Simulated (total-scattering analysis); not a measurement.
# Liquid Fe₄₈Si₅₂: where atoms sit, and which

400 atoms of liquid Fe₄₈Si₅₂ at 1380 K were simulated by classical molecular dynamics, MEAM Al-Si-Mg-Cu-Fe potential (Jelinek et al., Phys. Rev. B 85, 245102 (2012)). The density is 4.50 g/cm³. All curves are averages over 8.0 ps. How it was made: 400 atoms placed at random at 4.36 g/cm³, melted at 2440 K for 8 ps, cooled at 200 K/ps. Whether it lies above its melting point isn't tested.

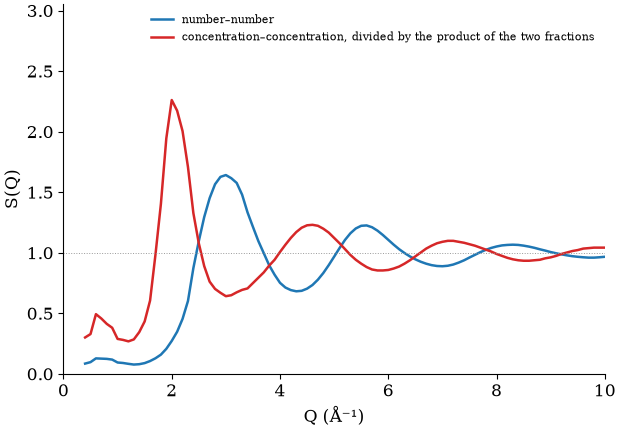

The number–number function only asks where atoms sit, not which kind they are. It is highest at 2.99 Å⁻¹. The concentration function asks how Fe and Si are spread over those places. Its peak of 2.3 at 2.03 Å⁻¹ means that they alternate, in waves of 2π/2.03 = 3.1 Å (like atoms, both kinds taken together, are mostly 2.7 Å apart). In a random mix it would be 1 at every Q.

Measured cost: 2 min on 1 thread of Intel Xeon Platinum 8375C at 2.90GHz (Ice Lake), shared host (LAMMPS, dynamics of 29938 steps in all, Fe19Si21, 400 atoms).
